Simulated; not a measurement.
## Single-point calculation of CO

CO, computed with RKS PBE-D4/def2-TZVPPD.

The input adds 5 ghost centres (basis functions without nuclei or electrons, not drawn) at the places of a partner molecule, so the energy is that in the basis of the pair. The geometry: rigid move from PBE0-D4/def2-TZVP.

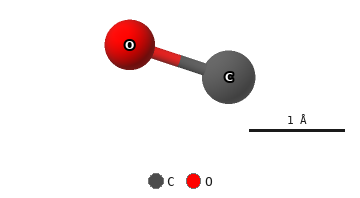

**Figure 1.** The structure (ball-and-stick view, seen at an oblique angle).

Key numbers:

```tsv
quantity	value
outcome	converged
total energy	−3081.2771 eV
mean-field energy	−3081.2665 eV
dispersion energy	−0.0106 eV
SCF solution under orbital rotations	stable
hardware	4 threads of Intel Xeon @ 2.50GHz, 31 GiB of memory available, shared host
wall time	1 s (CPU time 3.2 s)
peak memory	0.44 GiB
```

Input file:
```yaml
crystal:
  periodic: [false, false, false]
  atoms:
    - {symbol: C, position_ang: [-0.345327, -0.318759, -3.044409]}
    - {symbol: O, position_ang: [0.442648, 0.169724, -2.409082]}
basis:
  gaussian:
    orbitals: "def2-TZVPPD.json"
    ghost_atoms:
      - {symbol: Si, position_ang: [0.008082, 0.053860, 1.289286]}
      - {symbol: F, position_ang: [-1.134417, -0.666761, 0.428951]}
      - {symbol: H, position_ang: [-0.335375, -0.092909, 2.723362]}
      - {symbol: H, position_ang: [0.047523, 1.484275, 0.906536]}
      - {symbol: H, position_ang: [1.301037, -0.605088, 0.992328]}
hamiltonian: {xc: pbe, dispersion: d4}
```

Command:
```bash
dft run in.yaml --threads 4 --pin off --events-out ev --progress --plain --max-ram 9574MiB
```

The program's output:
```
Functional definition: PBE
  name "PBE"
  cite "Perdew, Burke & Ernzerhof, Phys. Rev. Lett. 77, 3865 (1996) doi:10.1103/PhysRevLett.77.3865"
  parent pbe
  parameter kappa = 0.804
  parameter beta = 0.06672455060314922
  exchange = pbe_x(kappa = kappa, mu = beta*pi^2/3)
  correlation = pbe_c(beta = beta)
1008 factors; their error is unknown
mean field evaluation 1: about -3079.0241 eV, gradient 3.8e1 eV
mean field evaluation 2: about -3070.4335 eV, gradient 8.0e1 eV
mean field evaluation 4: about -3081.2640 eV, gradient 1.4e0 eV
mean field evaluation 8: about -3081.2664 eV, gradient 1.5e-2 eV
mean field -3081.26643044 eV, -113.2344527613 hartree, gradient 4.7e-5 eV, S^2 0.000000; 0 other end points of the search recorded, 0 dependent functions left out
reference -3081.26646664 eV, -113.2344540915 hartree; 7, 7 occupied and 209, 209 virtual orbitals, 1008 factors
Total energy: -3081.27708270 eV, -113.2348442247 hartree
```
